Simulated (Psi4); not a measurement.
# OF2 (oxygen difluoride), step by step

Aim: a structure relaxation (CAM-B3LYP/6-31G), then the harmonic vibrations, then a single-point energy (SCS-MP2/aug-cc-pVDZ), then the vertical excitations (TD-CAM-B3LYP/6-31G) of OF2 (oxygen difluoride). 

The calculation is run with Psi4 1.11.

**The experiment to reproduce.**

From NIST CCCBDB, for the gas: dipole moment 0.3 D.

How close the calculation comes is told below.

## 1. The system as given

The species is OF2 (3 atoms), meant as a singlet with charge 0. As SMILES, `FOF`. The shape is that of a GFN2-xTB optimisation. The run starts from this shape.

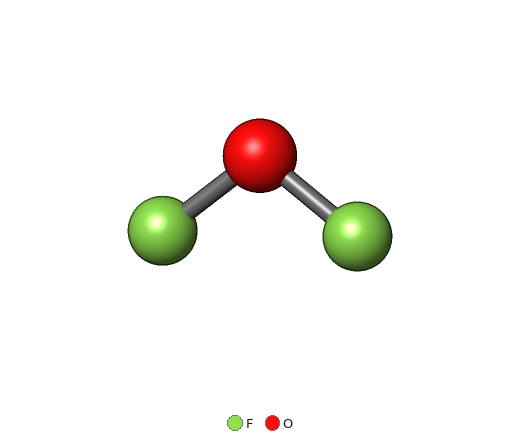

The structure, seen from a chosen angle (fluorine green, oxygen red).

## 2. A structure relaxation at CAM-B3LYP/6-31G (density fitting) (run 1)

File calc.in:

```
memory 1600 MB

molecule {
  F      0.956190    -0.330530     0.490900
  O      0.000730     0.544900     0.060070
  F     -0.956920    -0.214370    -0.550970
}

set {
  basis        6-31G
  reference    rks
  geom_maxiter 60
}

E = opt("cam-b3lyp")
```

Started as:

```
$ psi4 -i calc.in -o calc.out -n 1
```

calc.out:

```text
[...]
  Running in cs symmetry.
[...]
  Nuclear repulsion =   75.433387251189458
[...]
  Multiplicity = 1
[...]
  Nalpha       = 13
  Nbeta        = 13
[...]
    Number of basis functions: 27
[...]
   @DF-RKS iter   1:  -274.47625316769643   -3.31808e-01   1.25768e-02 ADIIS/DIIS
[...]
   @DF-RKS iter   8:  -274.52781127883907   -2.84217e-13   2.41674e-09 DIIS
[...]
    Orbital Energies [Eh]
    ---------------------
    Doubly Occupied:
       1Ap   -24.857365     2Ap   -24.857338     3Ap   -19.456217
       4Ap    -1.405728     5Ap    -1.305060     6Ap    -1.039745
       7Ap    -0.668814     8Ap    -0.629508     1App   -0.610944
       2App   -0.529046     9Ap    -0.514828    10Ap    -0.511664
       3App   -0.426626
[...]
  @DF-RKS Final Energy:  -274.52781127883907
   => Energetics <=
    Nuclear Repulsion Energy =             70.9850245639499065
    One-Electron Energy =                -522.4130094149231809
    Two-Electron Energy =                 198.6663453881157011
    DFT Exchange-Correlation Energy =     -21.7661718159814548
    Empirical Dispersion Energy =           0.0000000000000000
    VV10 Nonlocal Energy =                  0.0000000000000000
    Total Energy =                       -274.5278112788390672
[...]
 Multipole Moments:
 ------------------------------------------------------------------------------------
     Multipole            Electronic (a.u.)      Nuclear  (a.u.)        Total (a.u.)
 ------------------------------------------------------------------------------------
 L = 1.  Multiply by 2.5417464519 to convert [e a0] to [Debye]
 Dipole X            :         -0.0205282            0.0272400            0.0067118
 Dipole Y            :         -0.3831086            0.5072945            0.1241859
 Dipole Z            :          0.0000000            0.0000000            0.0000000
 Magnitude           :                                                    0.1243671
[...]
  -Total Gradient:
     Atom            X                  Y                   Z
    ------   -----------------  -----------------  -----------------
       1       -0.000090956082     0.000001194568     0.000000000000
       2        0.000008508238    -0.000208601951     0.000000000000
       3        0.000069979408    -0.000023042469     0.000000000000
[...]
    Final optimized geometry and variables:
    Molecular point group: cs
    Full point group: Cs
    Geometry (in Angstrom), charge = 0, multiplicity = 1:
    F            1.128526003324    -0.328584698313     0.000000000000
    O            0.034091645407     0.634893574324     0.000000000000
    F           -1.157228044904    -0.205937515309     0.000000000000
    Psi4 run time: 0:00:05.34
[...]
```

Standard output:

```text
Optimizer: Optimization complete!
```

Run time: 6.3 s. Hardware: 1 thread of Intel Xeon 6975P-C (Granite Rapids), shared host; peak memory 0.27 GiB.

Step by step:

```tsv
step	energy from the first frame kept (eV)	largest force (eV/Å)
0	0.0000	4.6979
1	-0.3113	0.9948
2	-0.3261	0.1439
3	-0.3267	0.0386
4	-0.3267	0.0107
```

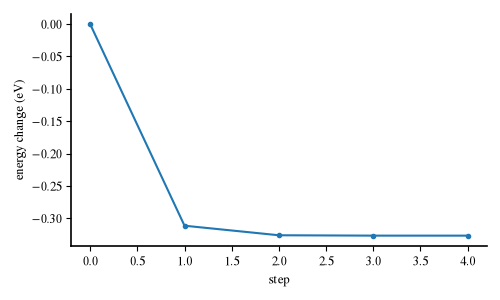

Energy along the run.

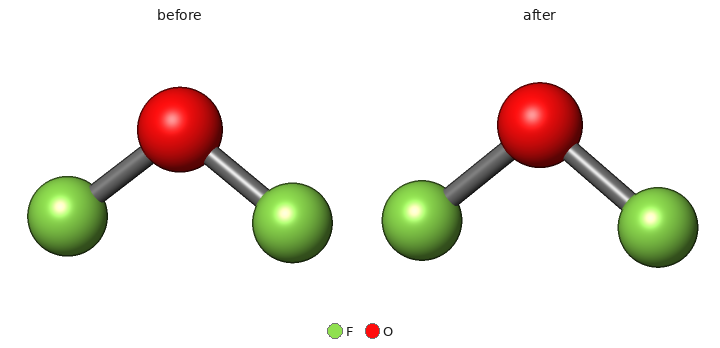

Before and after, at one scale.

After the run. Bond lengths: F1–O2 1.458 Å, O2–F3 1.458 Å. Angles: F1–O2–F3 103.4°.

## 3. The harmonic vibrations at CAM-B3LYP/6-31G (density fitting) (run 2)

File f2o.sdf:

```

     RDKit          3D

  3  2  0  0  0  0  0  0  0  0999 V2000
    1.0034   -0.3574    0.5140 F   0  0  0  0  0  0  0  0  0  0  0  0
    0.0006    0.6017    0.0662 O   0  0  0  0  0  0  0  0  0  0  0  0
   -1.0040   -0.2353   -0.5792 F   0  0  0  0  0  0  0  0  0  0  0  0
  2  1  1  0
  3  2  1  0
M  END
$$$$
```

File f2o.py:

```python
import psi4
from rdkit import Chem

psi4.set_memory(1600000000)
psi4.set_num_threads(1)
psi4.core.set_output_file('output.dat', False)

rd = Chem.SDMolSupplier('f2o.sdf', removeHs=False, sanitize=False)[0]
xyz = rd.GetConformer().GetPositions()
atoms = '\n'.join(f'{a.GetSymbol()} {x:.4f} {y:.4f} {z:.4f}' for a, (x, y, z) in zip(rd.GetAtoms(), xyz))
geom = psi4.geometry('0 1\n' + atoms + '\nsymmetry c1')

psi4.set_options({
    't': 298.15,
    'rotational_symmetry_number': 2,
})

e_tot = psi4.frequencies("cam-b3lyp/6-31G", molecule=geom)
print(f'total energy {e_tot:.8f} hartree = {e_tot * 27.211386:.5f} eV')
for k, v in sorted(psi4.core.scalar_variables().items()):
    print(f'{k:45s} {v:18.10f}')
```

Started as:

```
$ python f2o.py
```

output.dat (excerpt; [...] marks lines left out):

```text
[...]
  Running in c1 symmetry.
[...]
  Nuclear repulsion =   70.985014911447735
[...]
  Multiplicity = 1
[...]
  Nalpha       = 13
  Nbeta        = 13
[...]
    Number of basis functions: 27
[...]
   @DF-RKS iter   1:  -274.48399166605060   -5.97467e-01   1.10460e-02 DIIS/ADIIS
[...]
   @DF-RKS iter  11:  -274.52781128046405   -7.95808e-13   2.21862e-09 DIIS
[...]
    Orbital Energies [Eh]
    ---------------------
    Doubly Occupied:
       1A    -24.857367     2A    -24.857335     3A    -19.456218
       4A     -1.405726     5A     -1.305058     6A     -1.039746
       7A     -0.668812     8A     -0.629508     9A     -0.610943
      10A     -0.529045    11A     -0.514829    12A     -0.511662
      13A     -0.426626
[...]
  @DF-RKS Final Energy:  -274.52781128046405
   => Energetics <=
    Nuclear Repulsion Energy =             70.9850081969566560
    One-Electron Energy =                -522.4129886600137525
    Two-Electron Energy =                 198.6663388562179478
    DFT Exchange-Correlation Energy =     -21.7661696736248871
    Empirical Dispersion Energy =           0.0000000000000000
    VV10 Nonlocal Energy =                  0.0000000000000000
    Total Energy =                       -274.5278112804640500
[...]
 Multipole Moments:
[...]
  -Total Gradient:
     Atom            X                  Y                   Z
    ------   -----------------  -----------------  -----------------
       1       -0.000100542158     0.000006783636    -0.000000017003
       2        0.000028599913    -0.000204091049    -0.000000147988
       3        0.000059369792    -0.000033120053    -0.000000011969
[...]
  ==> Harmonic Vibrational Analysis <==
[...]
  Freq [cm^-1]                 421.5029            903.7076            964.1197
[...]
  IR activ [km/mol]             1.5545             51.3719              9.3004
[...]
  Total E_0, Enthalpy at 0 [K]                                                         -274.52259580 [Eh]
[...]
  Total H, Enthalpy at  298.15 [K]                                                     -274.51843450 [Eh]
[...]
  Total G, Gibbs energy at  298.15 [K]                                                 -274.54664308 [Eh]
[...]
```

On the terminal:

```text
Warning: used thermodynamics relations inappropriate for low-frequency modes: ['421.5029']
total energy -274.52781128 hartree = -7470.28224 eV
CURRENT ENERGY                                   -274.5278112824
CURRENT REFERENCE ENERGY                         -274.5278112824
DD SOLVATION ENERGY                                 0.0000000000
DFT FUNCTIONAL TOTAL ENERGY                      -274.5278112824
DFT TOTAL ENERGY                                 -274.5278112824
DFT VV10 ENERGY                                     0.0000000000
DFT XC ENERGY                                     -21.7661698024
ENTHALPY                                         -274.5184345038
ENTHALPY CORRECTION                                 0.0093767786
FINDIF NUMBER                                      13.0000000000
GIBBS FREE ENERGY                                -274.5466430778
GIBBS FREE ENERGY CORRECTION                       -0.0188317954
GRID ELECTRONS ALPHA                               13.0000061822
GRID ELECTRONS BETA                                13.0000061822
GRID ELECTRONS TOTAL                               26.0000123643
NUCLEAR REPULSION ENERGY                           70.9850149114
ONE-ELECTRON ENERGY                              -522.4130015517
PCM POLARIZATION ENERGY                             0.0000000000
PE ENERGY                                           0.0000000000
SCF ITERATION ENERGY                             -274.5278112824
SCF ITERATIONS                                     11.0000000000
SCF TOTAL ENERGY                                 -274.5278112824
THERMAL ENERGY                                   -274.5193786884
THERMAL ENERGY CORRECTION                           0.0084325941
TWO-ELECTRON ENERGY                               198.6663451602
ZERO K ENTHALPY                                  -274.5225958045
ZPVE                                                0.0052154780
```

It took 17 s on 1 thread of Intel Xeon 6975P-C (Granite Rapids), shared host; peak memory 0.28 GiB.

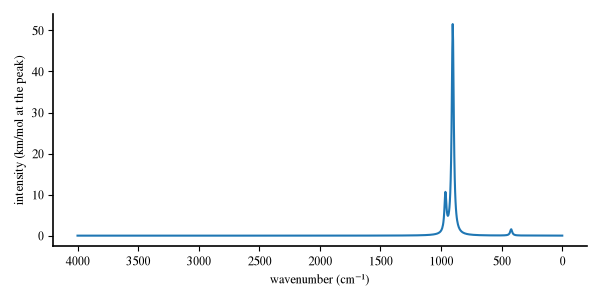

Harmonic infrared spectrum, unscaled, lines broadened by 10 cm⁻¹.

## 4. The energy at SCS-MP2/aug-cc-pVDZ (density fitting) (run 3)

File f2o.in:

```
memory 1.6 GB

molecule {
  0 1
  F      1.003415    -0.357396     0.513990
  O      0.000557     0.601682     0.066193
  F     -1.003999    -0.235309    -0.579215
}

set {
  basis aug-cc-pVDZ
  reference rhf
  freeze_core true
}

result = energy('scs-mp2')
print_variables()
```

Started as:

```
$ psi4 -n 1 f2o.in f2o.out
```

f2o.out:

```text
[...]
  Running in cs symmetry.
[...]
  Nuclear repulsion =   70.985033873678475
[...]
  Multiplicity = 1
[...]
  Nalpha       = 13
  Nbeta        = 13
[...]
    Number of basis functions: 69
[...]
   @RHF iter   1:  -273.38762416904910   -9.32093e-01   8.59795e-03 ADIIS/DIIS
[...]
   @RHF iter  13:  -273.47403206104150   -2.33058e-12   9.93459e-09 DIIS
[...]
    Orbital Energies [Eh]
    ---------------------
    Doubly Occupied:
       1Ap   -26.419904     2Ap   -26.419884     3Ap   -20.848075
       4Ap    -1.729778     5Ap    -1.634574     6Ap    -1.307201
       1App   -0.806798     7Ap    -0.786958     8Ap    -0.783158
       2App   -0.722341     9Ap    -0.680145    10Ap    -0.656315
       3App   -0.599392
[...]
  @RHF Final Energy:  -273.47403206104150
   => Energetics <=
    Nuclear Repulsion Energy =             70.9850338736784749
    One-Electron Energy =                -522.1290852521491388
    Two-Electron Energy =                 177.6700193174291655
    Total Energy =                       -273.4740320610414983
[...]
 Multipole Moments:
 ------------------------------------------------------------------------------------
     Multipole            Electronic (a.u.)      Nuclear  (a.u.)        Total (a.u.)
 ------------------------------------------------------------------------------------
 L = 1.  Multiply by 2.5417464519 to convert [e a0] to [Debye]
 Dipole X            :         -0.0162932            0.0272398            0.0109466
 Dipole Y            :         -0.3043626            0.5072943            0.2029317
 Dipole Z            :          0.0000000            0.0000000            0.0000000
 Magnitude           :                                                    0.2032268
[...]
	SCS-MP2 Total Energy (a.u.)        :  -274.09557065200119
	SOS-MP2 Total Energy (a.u.)        :  -274.08631489984242
	SCSN-MP2 Total Energy (a.u.)       :  -273.77158346235296
[...]
	SOS-PI-MP2 Total Energy (a.u.)     :  -274.13341357975020
[...]
	MP2 Total Energy (a.u.)            :  -274.11408215631889
[...]
```

It took 2.1 s on 1 thread of Intel Xeon 6975P-C (Granite Rapids), shared host; peak memory 0.26 GiB.

## 5. The excited states at TD-CAM-B3LYP/6-31G (density fitting, save jk yes) (run 4)

File run.py:

```python
import psi4

psi4.set_memory(1600000000)
psi4.set_num_threads(1)
psi4.set_output_file('f2o.out', False)

m = psi4.geometry("""
0 1
F      1.89617954    -0.67538056     0.97130033
O      0.00105258     1.13701419     0.12508664
F     -1.89728314    -0.44466956    -1.09455772
units au
symmetry c1
""")

options = {'basis': '6-31G', 'reference': 'rks', 'save_jk': True}
psi4.set_options(options)

from psi4.driver.procrouting.response.scf_response import tdscf_excitations
result, w = psi4.energy("cam-b3lyp", return_wfn=True)
states = tdscf_excitations(w, states=4, tda=False)
for k, s in enumerate(states, 1):
    print(f"root {k}: {s['EXCITATION ENERGY'] * 27.211386:.4f} eV  f = {s['OSCILLATOR STRENGTH (LEN)']:.4f}  {s['SYMMETRY']}")
print('E =', round(result, 9))
```

Started as:

```
$ python run.py
```

f2o.out (excerpt; [...] marks lines left out):

```text
[...]
  Running in c1 symmetry.
[...]
  Nuclear repulsion =   70.985033940224071
[...]
  Multiplicity = 1
[...]
  Nalpha       = 13
  Nbeta        = 13
[...]
    Number of basis functions: 27
[...]
   @DF-RKS iter   1:  -274.48399227908538   -5.97459e-01   1.10459e-02 ADIIS/DIIS
[...]
   @DF-RKS iter   8:  -274.52781128295254   -1.60918e-09   3.01063e-07 DIIS
[...]
  @DF-RKS Final Energy:  -274.52781128295254
   => Energetics <=
    Nuclear Repulsion Energy =             70.9850339402240706
    One-Electron Energy =                -522.4130275954362332
    Two-Electron Energy =                 198.6663543144649395
    DFT Exchange-Correlation Energy =     -21.7661719422053324
    Empirical Dispersion Energy =           0.0000000000000000
    VV10 Nonlocal Energy =                  0.0000000000000000
    Total Energy =                       -274.5278112829525412
[...]
 Multipole Moments:
 ------------------------------------------------------------------------------------
     Multipole            Electronic (a.u.)      Nuclear  (a.u.)        Total (a.u.)
 ------------------------------------------------------------------------------------
 L = 1.  Multiply by 2.5417464519 to convert [e a0] to [Debye]
 Dipole X            :         -0.0205375            0.0272398            0.0067023
 Dipole Y            :         -0.3831078            0.5072943            0.1241865
 Dipole Z            :          0.0000000            0.0000000            0.0000000
 Magnitude           :                                                    0.1243673
[...]
**********                               WARNING                                **********
**********       The names of excited state variables changed between 1.5       **********
[...]
**********                               WARNING                                **********
**********  Length-gauge rotatory strengths are **NOT** gauge-origin invariant  **********
[...]
                                    Excitation Energy         Total Energy        Oscillator Strength             Rotatory Strength
[...]
Excited State    1 (1 A):   0.13046 au   349.24 nm f = 0.0007
[...]
Excited State    2 (1 A):   0.15924 au   286.14 nm f = 0.0000
[...]
Excited State    3 (1 A):   0.22557 au   201.99 nm f = 0.0016
[...]
Excited State    4 (1 A):   0.22811 au   199.74 nm f = 0.0030
[...]
```

On the terminal:

```text
root 1: 3.5501 eV  f = 0.0007  A
root 2: 4.3330 eV  f = 0.0000  A
root 3: 6.1380 eV  f = 0.0016  A
root 4: 6.2071 eV  f = 0.0030  A
E = -274.527811283
```

Run time: 3 s. Hardware: 1 thread of Intel Xeon 6975P-C (Granite Rapids), shared host; peak memory 0.24 GiB.

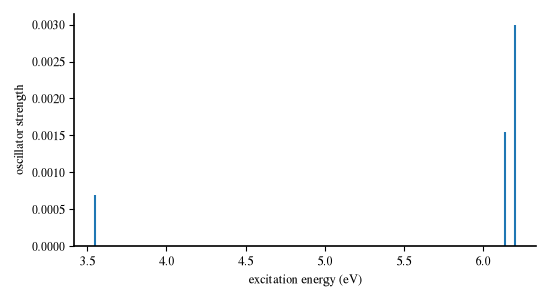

Vertical excitations as sticks.

The roots found:

```tsv
excited state	energy (eV)	strength	label
1	3.550	0.0007	A 1
2	4.333	0.0000	A 1
3	6.138	0.0015	A 1
4	6.207	0.0030	A 1
```

## 6. What came out

| quantity | value |
| --- | --- |
| run 1, CAM-B3LYP/6-31G: total energy at the end | -274.52781 Eh |
| run 1, CAM-B3LYP/6-31G: dipole moment | 0.32 D |
| run 1, CAM-B3LYP/6-31G: HOMO energy | -11.61 eV |
| run 1, CAM-B3LYP/6-31G: LUMO energy | -2.29 eV |
| run 1, CAM-B3LYP/6-31G: HOMO–LUMO gap | 9.31 eV |
| run 2, CAM-B3LYP/6-31G: lowest harmonic wavenumber | 422 cm⁻¹ |
| run 2, CAM-B3LYP/6-31G: highest harmonic wavenumber | 964 cm⁻¹ |
| run 2, CAM-B3LYP/6-31G: zero-point energy | 13.7 kJ/mol |
| run 2, CAM-B3LYP/6-31G: ideal-gas entropy at 298.15 K (symmetry number 2 as used) | 59.4 cal/(mol K) |
| run 3, SCS-MP2/aug-cc-pVDZ: total energy | -274.09557 Eh |
| run 3, SCS-MP2/aug-cc-pVDZ: HOMO energy (Hartree–Fock orbitals) | -16.31 eV |
| run 3, SCS-MP2/aug-cc-pVDZ: LUMO energy (Hartree–Fock orbitals) | 1.57 eV |
| run 3, SCS-MP2/aug-cc-pVDZ: HOMO–LUMO gap (Hartree–Fock orbitals) | 17.88 eV |
| run 3, SCS-MP2/aug-cc-pVDZ: correlation energy (3 core orbitals frozen) | -621.5 mEh |
| run 4, TD-CAM-B3LYP/6-31G: ground-state or mean-field energy | -274.52781 Eh |
| run 4, TD-CAM-B3LYP/6-31G: dipole moment (CAM-B3LYP Kohn–Sham density) | 0.32 D |
| run 4, TD-CAM-B3LYP/6-31G: HOMO energy (CAM-B3LYP Kohn–Sham orbitals) | -11.61 eV |
| run 4, TD-CAM-B3LYP/6-31G: LUMO energy (CAM-B3LYP Kohn–Sham orbitals) | -2.29 eV |
| run 4, TD-CAM-B3LYP/6-31G: HOMO–LUMO gap (CAM-B3LYP Kohn–Sham orbitals) | 9.31 eV |
| run 4, TD-CAM-B3LYP/6-31G: lowest excitation energy | 3.55 eV |

**Reading.** The optimisation (run 1, CAM-B3LYP/6-31G) took 5 steps and changed the energy by -0.327 eV. All 3 modes (run 2, CAM-B3LYP/6-31G) are real, so the shape is a minimum at this level. At CAM-B3LYP/6-31G: The measured dipole moment is 0.30 D (NIST CCCBDB); the computed value is 0.02 D (5 %) too high.
